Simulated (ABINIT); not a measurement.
## AlAs (F-43m): G0W0 with and without spin-orbit coupling

Wanted: the effect of spin-orbit coupling on the quasiparticle gap of AlAs (F-43m).

Method: PBE and many-body steps on it, plane waves, in ABINIT 10.8.3.

**What was measured.**

- Gap 3.018 eV: lowest direct gap at Gamma; earlier measurement quoted from literature, technique not stated; 300 K; bulk crystal (pure AlAs, literature value used as model input) (quoted in “Simultaneous Measurement of Mid-Infrared Refractive Indices in Thin-Film Heterostructures: Methodology and Results for GaAs/AlGaAs”, 2023, arxiv:2301.08293).

**1. The structure**

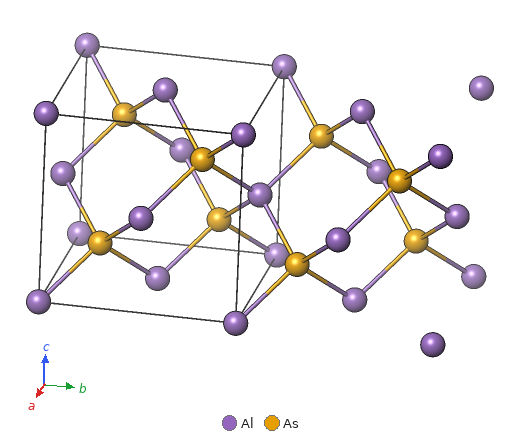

The cell as given, slightly off an axis (aluminium purple, arsenic orange). 1×2×1 cells are drawn. This picture shows the conventional cell, with its axes. Bonds to atoms that aren't drawn are left out. Some periodic images of atoms are drawn too.

The cell and positions come from the Crystallography Open Database and are kept as given unless a step says otherwise.

**2. Empty states on the mesh, 4×4×4 mesh, 122 bands**

This step: ABINIT 10.8.3; DFT, PBE, plane waves, norm-conserving pseudopotentials.

The sums over transitions need many empty states on a uniform mesh; this step solves for them.

Input file run.abi:

```
acell 3*1.0 Angstrom
rprim 
  0.000000000000 2.830400000000 2.830400000000
  2.830400000000 0.000000000000 2.830400000000
  2.830400000000 2.830400000000 -0.000000000000
ntypat 2
znucl 13 33
natom 2
typat 1 2
xred 
  0.000000000000 0.000000000000 0.000000000000
  0.250000000000 0.250000000000 0.250000000000
pp_dirpath "pseudos"
pseudos "Al.upf, As.upf"
ecut 44
ngkpt 4 4 4
nshiftk 1
shiftk 0 0 0
kptopt 1
chksymbreak 0
irdden 1
istwfk *1
nband 122
prtvol 0
optdriver 6
gwr_task "HDIAGO"
paral_kgb 0
occopt 1
indata_prefix "in"
outdata_prefix "out"
tmpdata_prefix "tmp"
```

The run is started by

```bash
$ OMP_NUM_THREADS=1 mpirun -n 4 abinit run.abi > log
```

Numbers of over 12 decimals in the logs are rounded to 6 here.

Log:

```text
.Version 10.8.3 of ABINIT. v10.8.2 released Aug 2026.

 Symmetries : space group F-4 3 m (#216); Bravais cF (face-center cubic)
[... echo of the input left out ...]
== DATASET  1 ==================================================================
-   mpi_nproc: 4, omp_nthreads: 1 (-1 if OMP is not activated)

--- !DatasetInfo
iteration_state: {dtset: 1, }
dimensions: {natom: 2, nkpt: 8, mband: 122, nsppol: 1, nspinor: 1, nspden: 1, mpw: 4314, }
cutoff_energies: {ecut:  44.0, pawecutdg:  -1.0, }
[...]
Indirect band gap semiconductor
 Fundamental gap:     1.436 (eV)
   VBM:     4.434 (eV) at k: [ 0.0000E+00,  0.0000E+00,  0.0000E+00]
   CBM:     5.870 (eV) at k: [ 5.0000E-01,  5.0000E-01,  0.0000E+00]
 Direct gap:         2.044 (eV) at k: [ 0.0000E+00,  0.0000E+00,  0.0000E+00]

== END DATASET(S) ==============================================================
================================================================================

 -outvars: echo values of variables after computation  --------
           etotal      0.0000000000E+00
            nband         122
             nkpt           8
          spgroup         216
 [... the other variables as echoed above ...]

 Calculation completed.
```

Elapsed: 97 s, on 4 MPI ranks of Arm Neoverse V2, shared host; peak memory 4.2 GiB.

This step gave:

```
gap                                                           : 1.436 eV
k of the valence top                                          : 0, 0, 0
k of the conduction bottom                                    : 0.5, 0.5, 0
least direct gap                                              : 2.044 eV
k points computed                                             : 8
lowest point of the top converged band, above the valence top : 87.2392 eV
```

On this mesh the gap is 1.436 eV.

The density comes from a self-consistent run that is not shown.

**3. Screening, 4×4×4 mesh, 114 bands, screening to 182.3 eV**

The RPA dielectric matrix is built and inverted for each q.

This step: RPA screening on PBE, plane waves, norm-conserving pseudopotentials.

run.abi: that of step 2 with these lines changed.

```diff
@@ -20,10 +20,11 @@
 chksymbreak 0
-irdden 1
 istwfk *1
-nband 122
-prtvol 0
-optdriver 6
-gwr_task "HDIAGO"
-paral_kgb 0
 occopt 1
+irdwfk 1
+optdriver 3
+nband 114
+ecuteps 6.7
+inclvkb 0
+awtr 1
+symchi 1
 indata_prefix "in"
```

Log:

```text
.Version 10.8.3 of ABINIT. v10.8.2 released Aug 2026.

 Symmetries : space group F-4 3 m (#216); Bravais cF (face-center cubic)
[... echo of the input left out ...]
== DATASET  1 ==================================================================
-   mpi_nproc: 4, omp_nthreads: 1 (-1 if OMP is not activated)

--- !DatasetInfo
iteration_state: {dtset: 1, }
dimensions: {natom: 2, nkpt: 8, mband: 114, nsppol: 1, nspinor: 1, nspden: 1, mpw: 4314, }
cutoff_energies: {ecut:  44.0, pawecutdg:  -1.0, }
electrons: {nelect:   2.60000000E+01, charge:   0.00000000E+00, occopt:   1.00000000E+00, tsmear:   1.00000000E-02, }

 SCREENING: Calculation of the susceptibility and dielectric matrices

 Based on a program developped by R.W. Godby, V. Olevano, G. Onida, and L. Reining.
 Incorporated in ABINIT by V. Olevano, G.-M. Rignanese, and M. Torrent.
.Using double precision arithmetic ; gwpc =  8

[... cell and pseudopotentials left out ...]
--------------------------------------------------------------------------------

 ==== K-mesh for the wavefunctions ====
 Number of points in the irreducible wedge :     8
[... list of points left out ...]
 Together with 24 symmetry operations and time-reversal symmetry
 yields    64 points in the full Brillouin Zone.

 ==== Q-mesh for the screening function ====
 Number of points in the irreducible wedge :     8
[... list of points left out ...]
 Together with 24 symmetry operations and time-reversal symmetry
 yields    64 points in the full Brillouin Zone.

 setmesh: FFT mesh size selected  =    32x   32x   32
          total number of points  =        32768

 vcoul_init : cutoff-mode = AUXILIARY_FUNCTION
 q-points for optical limit:   1
     1)      0.000010    0.000020    0.000030

- screening: taking advantage of time-reversal symmetry
- Maximum band index for partially occupied states nbvw = 13
- Remaining bands to be divided among processors   nbcw = 101
- Number of bands treated by each node ~25

 Number of electrons calculated from density =   26.0000; Expected =   26.0000
 average of density, n =  0.084958
 r_s =    1.4111
 omega_plasma =   28.1162 [eV]

 calculating chi0 at frequencies [eV] :
  1    0.000000E+00    0.000000E+00
  2    0.000000E+00    2.811624E+01

--------------------------------------------------------------------------------
  q-point number  1        q = ( 0.000000, 0.000000, 0.000000) [r.l.u.]
--------------------------------------------------------------------------------
[... chi0 elements left out ...]
 For q-point:  0.000010 0.000020 0.000030
  dielectric constant =  16.5589
  dielectric constant without local fields =  18.6243

  Average fulfillment of the sum rule on Im[epsilon] for q-point    1 :     43.21  [%]
[... wings left out ...]
  q-point number  2        q = ( 0.250000, 0.000000, 0.000000) [r.l.u.]
--------------------------------------------------------------------------------
[... chi0 elements left out ...]
  Average fulfillment of the sum rule on Im[epsilon] for q-point    2 :     48.30  [%]

 [... 6 further q-points ...]
```

It took 31 s on 4 MPI ranks; peak memory 1 GiB.

This step gave:

* ε∞ with local fields, on this mesh, along the program's q direction: 16.56
* the same without local fields: 18.62
* plasma frequency: 28.12 eV
* plane waves in the screening matrix: 259

Local fields lower ε∞ by 11 %. On a Γ-centred mesh this coarse the value itself is usually too large, while a short band sum pulls it down.

**4. Scalar-relativistic**

The self-energy is evaluated for the states that the input lists, and the levels follow from it, in one-shot runs by the linearised quasiparticle equation.

This step: G0W0 on PBE, plane waves, norm-conserving pseudopotentials.

run.abi: that of step 3 with these lines changed.

```diff
@@ -23,8 +23,19 @@
 irdwfk 1
-optdriver 3
+optdriver 4
 nband 114
+gwcalctyp 0
+ecutsigx 44
+symsigma 1
+nkptgw 3
+kptgw 
+  0.0000000000 0.0000000000 0.0000000000
+  0.5000000000 0.5000000000 0.0000000000
+  0.5000000000 0.0000000000 0.0000000000
+bdgw 
+  11 17
+  12 15
+  12 16
 ecuteps 6.7
-inclvkb 0
-awtr 1
-symchi 1
+irdscr 1
+ppmodel 1
 indata_prefix "in"
```

Log:

```text
.Version 10.8.3 of ABINIT. v10.8.2 released Aug 2026.

 Symmetries : space group F-4 3 m (#216); Bravais cF (face-center cubic)
[... echo of the input left out ...]
== DATASET  1 ==================================================================
-   mpi_nproc: 4, omp_nthreads: 1 (-1 if OMP is not activated)

--- !DatasetInfo
iteration_state: {dtset: 1, }
dimensions: {natom: 2, nkpt: 8, mband: 114, nsppol: 1, nspinor: 1, nspden: 1, mpw: 4314, }
cutoff_energies: {ecut:  44.0, pawecutdg:  -1.0, }
electrons: {nelect:   2.60000000E+01, charge:   0.00000000E+00, occopt:   1.00000000E+00, tsmear:   1.00000000E-02, }

 SIGMA: Calculation of the GW corrections

 Based on a program developped by R.W. Godby, V. Olevano, G. Onida, and L. Reining.
 Incorporated in ABINIT by V. Olevano, G.-M. Rignanese, and M. Torrent.
.Using double precision arithmetic ; gwpc =  8

[... cell and pseudopotentials left out ...]
--------------------------------------------------------------------------------

 ==== K-mesh for the wavefunctions ====
 Number of points in the irreducible wedge :     8
[... list of points left out ...]
 Together with 24 symmetry operations and time-reversal symmetry
 yields    64 points in the full Brillouin Zone.

 ==== Q-mesh for screening function ====
 Number of points in the irreducible wedge :     8
[... list of points left out ...]
 Together with 24 symmetry operations and time-reversal symmetry
 yields    64 points in the full Brillouin Zone.

 vcoul_init : cutoff-mode = AUXILIARY_FUNCTION
 q-points for optical limit:   1
     1)      0.000010    0.000020    0.000030
 setmesh: FFT mesh size selected  =    45x   45x   45
          total number of points  =        91125

 Number of electrons calculated from density =   26.0000; Expected =   26.0000
 average of density, n =  0.084958
 r_s =    1.4111
 omega_plasma =   28.1162 [eV]

 === KS Band Gaps ===
  >>>> For spin  1
   Minimum direct gap =   2.0442 [eV], located at k-point      :   0.0000  0.0000  0.0000
   Fundamental gap    =   1.4358 [eV], Top of valence bands at :   0.0000  0.0000  0.0000
                                       Bottom of conduction at :   0.5000  0.5000  0.0000
 SIGMA fundamental parameters:
 PLASMON POLE MODEL  1
 number of plane-waves for SigmaX                 4279
 number of plane-waves for SigmaC and W            259
 number of plane-waves for wavefunctions          4279
 number of bands                                   114
 number of independent spin polarizations            1
 number of spinorial components                      1
 number of k-points in IBZ                           8
 number of q-points in IBZ                           8
 number of symmetry operations                      24
 number of k-points in BZ                           64
 number of q-points in BZ                           64
 number of frequencies for dSigma/dE                 9
 frequency step for dSigma/dE [eV]                0.25
 number of omega for Sigma on real axis              0
 max omega for Sigma on real axis  [eV]           0.00
 zcut for avoiding poles [eV]                     0.10

 EPSILON^-1 parameters (SCR file):
 dimension of the eps^-1 matrix on file            259
 dimension of the eps^-1 matrix used               259
 number of plane-waves for wavefunctions          4279
 number of bands                                   114
 number of q-points in IBZ                           8
 number of frequencies                               2
 number of real frequencies                          1
 number of imag frequencies                          1

 matrix elements of self-energy operator (all in [eV])

 Perturbative Calculation

--- !SelfEnergy_ee
iteration_state: {dtset: 1, }
kpoint     : [   0.000,    0.000,    0.000, ]
spin       : 1
KS_gap     :    2.044
QP_gap     :    2.762
Delta_QP_KS:    0.717
data: !SigmaeeData |
     Band     E0 <VxcDFT>   SigX SigC(E0)      Z dSigC/dE  Sig(E)    E-E0       E
       11   4.434 -13.057 -14.997   1.268   0.789  -0.267 -13.588  -0.531   3.903
       12   4.434 -13.057 -14.997   1.268   0.789  -0.267 -13.588  -0.531   3.903
       13   4.434 -13.057 -14.997   1.268   0.789  -0.267 -13.588  -0.531   3.903
       14   6.478 -11.857  -7.665  -3.958   0.798  -0.253 -11.671   0.187   6.665
       15   8.727  -9.563  -5.073  -4.372   0.791  -0.265  -9.470   0.094   8.821
       16   8.727  -9.563  -5.073  -4.372   0.791  -0.265  -9.470   0.094   8.821
[...]
--- !SelfEnergy_ee
iteration_state: {dtset: 1, }
kpoint     : [   0.500,    0.500,    0.000, ]
spin       : 1
KS_gap     :    3.609
QP_gap     :    4.270
Delta_QP_KS:    0.661
data: !SigmaeeData |
     Band     E0 <VxcDFT>   SigX SigC(E0)      Z dSigC/dE  Sig(E)    E-E0       E
[...]
--- !SelfEnergy_ee
iteration_state: {dtset: 1, }
kpoint     : [   0.500,    0.000,    0.000, ]
spin       : 1
KS_gap     :    2.966
QP_gap     :    3.683
Delta_QP_KS:    0.717
data: !SigmaeeData |
     Band     E0 <VxcDFT>   SigX SigC(E0)      Z dSigC/dE  Sig(E)    E-E0       E
[...]
14   6.575 -10.258  -6.228  -3.907   0.799  -0.251 -10.160   0.098   6.673
       15   9.120  -9.293  -4.710  -4.433   0.794  -0.259  -9.175   0.118   9.239
       16   9.120  -9.293  -4.710  -4.433   0.794  -0.259  -9.175   0.118   9.239

== END DATASET(S) ==============================================================
================================================================================

 -outvars: echo values of variables after computation  --------
           etotal      0.0000000000E+00
            nband         114
             nkpt           8
          spgroup         216
 [... the other variables as echoed above ...]

 Calculation completed.
```

Run time: 17 s. Hardware: 4 MPI ranks; peak memory 1 GiB; 67 s of CPU time.

This step gave:

```yaml
g0w0_gap_on_the_points_computed: 1.891 eV
starting_gap_on_the_mesh: 1.436 eV
k_of_the_valence_top: 0, 0, 0
k_of_the_conduction_bottom: 0.5, 0.5, 0
z_at_the_valence_top: 0.789
z_at_the_conduction_bottom: 0.806
least_direct_g0w0_gap_on_the_computed_points: 2.762 eV
```

The gap on the mesh goes from 1.44 eV to 1.89 eV, a correction of +0.46 eV.

**5. Empty states on the mesh, 4×4×4 mesh, 250 bands**

This step: DFT, PBE with spin-orbit coupling, plane waves, norm-conserving pseudopotentials.

Input file run.abi:

```
acell 3*1.0 Angstrom
rprim 
  0.000000000000 2.830400000000 2.830400000000
  2.830400000000 0.000000000000 2.830400000000
  2.830400000000 2.830400000000 -0.000000000000
ntypat 2
znucl 13 33
natom 2
typat 1 2
xred 
  0.000000000000 0.000000000000 0.000000000000
  0.250000000000 0.250000000000 0.250000000000
pp_dirpath "pseudos"
pseudos "Al.upf, As.upf"
ecut 44
nspinor 2
ngkpt 4 4 4
nshiftk 1
shiftk 0 0 0
kptopt 1
chksymbreak 0
iscf -2
irdden 1
istwfk *1
nband 250
nbdbuf 22
tolwfr 1e-09
nstep 60
prtvol 0
indata_prefix "in"
outdata_prefix "out"
tmpdata_prefix "tmp"
```

Log:

```text
.Version 10.8.3 of ABINIT. v10.8.2 released Aug 2026.

 Symmetries : space group F-4 3 m (#216); Bravais cF (face-center cubic)
[... echo of the input left out ...]
== DATASET  1 ==================================================================
-   mpi_nproc: 4, omp_nthreads: 1 (-1 if OMP is not activated)

--- !DatasetInfo
iteration_state: {dtset: 1, }
dimensions: {natom: 2, nkpt: 8, mband: 250, nsppol: 1, nspinor: 2, nspden: 1, mpw: 4314, }
cutoff_energies: {ecut:  44.0, pawecutdg:  -1.0, }
[...]
3.37256    3.37256    3.37256    3.37256    3.38522    3.38522    3.39099    3.39099
   3.39099    3.39099    3.62779    3.62782    3.66384    3.66401    3.66524    3.66529
   3.66533    3.66565
 prteigrs : prtvol=0 or 1, do not print more k-points.

== END DATASET(S) ==============================================================
================================================================================

 -outvars: echo values of variables after computation  --------
            nband         250
             nkpt           8
          spgroup         216
 [... the other variables as echoed above ...]

 Calculation completed.
```

The job ended after 3.3 min (4 MPI ranks; peak memory 0.57 GiB).

This step gave:

* gap: 1.337 eV
* k of the valence top: 0, 0, 0
* k of the conduction bottom: 0.5, 0.5, 0
* least direct gap: 1.949 eV
* k points computed: 8
* lowest point of the top converged band, above the valence top: 87.1396 eV

On this mesh the gap is 1.337 eV.

The density comes from a self-consistent run that is not shown, made with spin-orbit coupling and fully relativistic files.

**6. Screening, 4×4×4 mesh, 228 bands, screening to 182.3 eV**

This step: RPA screening on PBE with spin-orbit coupling, plane waves, norm-conserving pseudopotentials.

run.abi: that of step 5 with these lines changed.

```diff
@@ -21,10 +21,11 @@
 chksymbreak 0
-iscf -2
-irdden 1
 istwfk *1
-nband 250
-nbdbuf 22
-tolwfr 1e-09
-nstep 60
-prtvol 0
+occopt 1
+irdwfk 1
+optdriver 3
+nband 228
+ecuteps 6.7
+inclvkb 0
+awtr 1
+symchi 1
 indata_prefix "in"
```

Log:

```text
.Version 10.8.3 of ABINIT. v10.8.2 released Aug 2026.

 Symmetries : space group F-4 3 m (#216); Bravais cF (face-center cubic)
[... echo of the input left out ...]
== DATASET  1 ==================================================================
-   mpi_nproc: 4, omp_nthreads: 1 (-1 if OMP is not activated)

--- !DatasetInfo
iteration_state: {dtset: 1, }
dimensions: {natom: 2, nkpt: 8, mband: 228, nsppol: 1, nspinor: 2, nspden: 1, mpw: 4314, }
cutoff_energies: {ecut:  44.0, pawecutdg:  -1.0, }
electrons: {nelect:   2.60000000E+01, charge:   0.00000000E+00, occopt:   1.00000000E+00, tsmear:   1.00000000E-02, }

 SCREENING: Calculation of the susceptibility and dielectric matrices

 Based on a program developped by R.W. Godby, V. Olevano, G. Onida, and L. Reining.
 Incorporated in ABINIT by V. Olevano, G.-M. Rignanese, and M. Torrent.
.Using double precision arithmetic ; gwpc =  8

[... cell and pseudopotentials left out ...]
--------------------------------------------------------------------------------

 ==== K-mesh for the wavefunctions ====
 Number of points in the irreducible wedge :     8
[... list of points left out ...]
 Together with 24 symmetry operations and time-reversal symmetry
 yields    64 points in the full Brillouin Zone.

 ==== Q-mesh for the screening function ====
 Number of points in the irreducible wedge :     8
[... list of points left out ...]
 Together with 24 symmetry operations and time-reversal symmetry
 yields    64 points in the full Brillouin Zone.

 setmesh: FFT mesh size selected  =    32x   32x   32
          total number of points  =        32768

 vcoul_init : cutoff-mode = AUXILIARY_FUNCTION
 q-points for optical limit:   1
     1)      0.000010    0.000020    0.000030

- screening: taking advantage of time-reversal symmetry
- Maximum band index for partially occupied states nbvw = 26
- Remaining bands to be divided among processors   nbcw = 202
- Number of bands treated by each node ~50

 Number of electrons calculated from density =   26.0000; Expected =   26.0000
 average of density, n =  0.084958
 r_s =    1.4111
 omega_plasma =   28.1162 [eV]

 calculating chi0 at frequencies [eV] :
  1    0.000000E+00    0.000000E+00
  2    0.000000E+00    2.811624E+01

--------------------------------------------------------------------------------
  q-point number  1        q = ( 0.000000, 0.000000, 0.000000) [r.l.u.]
--------------------------------------------------------------------------------
[... chi0 elements left out ...]
 For q-point:  0.000010 0.000020 0.000030
  dielectric constant =  16.6276
  dielectric constant without local fields =  18.6944

  Average fulfillment of the sum rule on Im[epsilon] for q-point    1 :     43.22  [%]
[... wings left out ...]
  q-point number  2        q = ( 0.250000, 0.000000, 0.000000) [r.l.u.]
--------------------------------------------------------------------------------
[... chi0 elements left out ...]
  Average fulfillment of the sum rule on Im[epsilon] for q-point    2 :     48.39  [%]

 [... 6 further q-points ...]
```

Elapsed: 4.5 min, on 4 MPI ranks; peak memory 3.1 GiB.

Numbers from this step:

```yaml
eps_infinity_with_local_fields_on_this_mesh_along_the_program_s_q_direction: 16.63
the_same_without_local_fields: 18.69
plasma_frequency: 28.12 eV
plane_waves_in_the_screening_matrix: 259
```

[end of part 1 of 2]

[Paths, hosts, dates, memory and timing lines, banners, echoed tables and standing remarks are left out of the program output.]

[Logs are printed without paths, hosts, clocks, repeated set-up lines and the standing remarks that a program may print on its own settings, such as how far it seeks lower states.]

[Runs of the session that timed out or met a known fault of the program may be left out.]

[Hosts, paths, dates, database ids (printed as entryN), source tags and the programs' standing remarks are cut or masked in the printed files.]

[G0W0 gaps are taken among the corrected bands and points alone; a level outside them can change the order at an edge.]

[Where the unnamed code stands beside ABINIT at settings called matched, ABINIT's density can come from a denser mesh and the files from another edition; pairs whose starting gaps differed by over 0.03 eV were left out, so agreement reads better than it is.]
